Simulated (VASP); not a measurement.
## BaY: energy above the fitted minimum against volume, fitted and tested on a withheld row

System: BaY, 1 Ba and 1 Y in the cell, space group Pm-3m. From the study “A VASP study of BaY (revPBE): structure first, properties next”.

Method: Birch-Murnaghan fit, revPBE; plane waves and PAW; invented cell (VASP 6.6.1). The k-sampling is coarse for a metal, so the Fermi level, pressures and the shape of the cell carry errors. With an odd electron count and no spin the cell is a metal by construction. All values are for a static lattice at zero temperature.

Computed values, one withheld:

```tsv
volume (Å³/atom)	energy above the fitted minimum (eV/atom)
42.512	0.009719
43.416	0.004171
44.321	?
45.225	-0.000006
46.13	0.001031
47.034	0.003929
47.939	0.008538
```

**Question.** What energy above the fitted minimum should the row at volume = 44.321 Å³/atom hold? Fit a suitable law to the other rows.

**Law.** Energy against volume follows the Birch–Murnaghan form, which is a polynomial in the Eulerian strain: third order, a cubic in t = (V/45.225)^(−2/3) − 1. In symbols, E = c0 + c1 t + c2 t² + c3 t³, with energy above the fitted minimum in eV/atom.

**Fit.** Least squares on 6 rows gives c0 = -1.5718e-6, c1 = -0.00364888, c2 = 5.68376 and c3 = -2.68561.

```tsv
volume (Å³/atom)	t	computed	fit	computed − fit
42.512	0.042105	0.009719	0.0097205	-0.0000015
43.416	0.027588	0.004171	0.0041674	0.0000036
45.225	0	-0.000006	-0.0000016	-0.0000044
46.13	-0.013122	0.001031	0.0010311	-0.0000001
47.034	-0.025808	0.003929	0.0039245	0.0000045
47.939	-0.038108	0.008538	0.0085401	-0.0000021
```

The slope vanishes at t = 3.21e-4, so the minimum lies at V = 45.225 × (1 + t)^(−3/2) = 45.2 Å³/atom. There B = V d²E/dV² = (4/9)(1 + t)² (d²E/dt²) / V = 17.9 GPa.

**Prediction.** At volume = 44.321 Å³/atom, t = 0.013552, so the law predicts 0.0009861 eV/atom. The computed value is 0.000993 eV/atom, 0.0000069 above the prediction. The row lies between fitted rows, so this is an interpolation. The miss is 2.2 times the rms residual of the fit, 0.0000031.

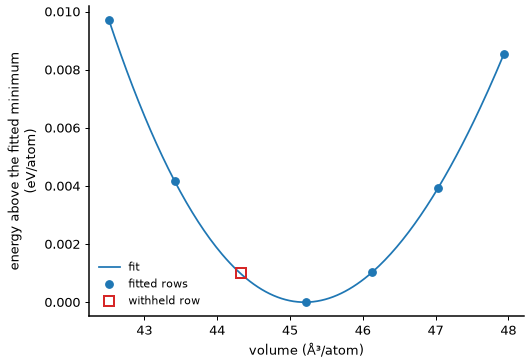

The rows, the fitted law and the withheld row.

Measured cost of this study's runs, whether or not they are used above (VASP, BaY, 2 atoms), all on 1 MPI rank of AMD EPYC 9R14 (Zen 4), shared host:

| run | level | k-mesh | cutoff | runs | wall time |
| --- | --- | --- | --- | --- | --- |
| cell relaxation | revPBE | 5×5×5 | 400 eV | 2 | 6.6 to 42 s each |
| SCF | revPBE | 5×5×5 | 400 eV | 6 | 5.8 to 7.2 s each |
| SCF and bands | revPBE | 5×5×5 | 400 eV | 1 | 29 s |
| SCF and DOS | revPBE | 7×7×7 | 400 eV | 1 | 12 s |
| SCF and bands | revPBE, spin-orbit | 4×4×4 | 400 eV | 1 | 2.9 min |
| finite displacements and strains | revPBE | 5×5×5 | 500 eV | 1 | 4.1 min |

[Lines on the potential files, build, host, timing and source positions are cut from VASP's logs without a mark.]

[Logs are printed without paths, hosts, clocks, repeated set-up lines and the standing remarks that a program may print on its own settings, such as how far it seeks lower states.]

[Hosts, paths, dates, database ids (printed as entryN), source tags and the programs' standing remarks are cut or masked in the printed files.]

[A measured line is paired with the nearest computed mode of its activity, which favours agreement.]

[In band tables of VASP the shares of atoms and orbitals are scaled to a sum of 1 inside the atoms' spheres.]
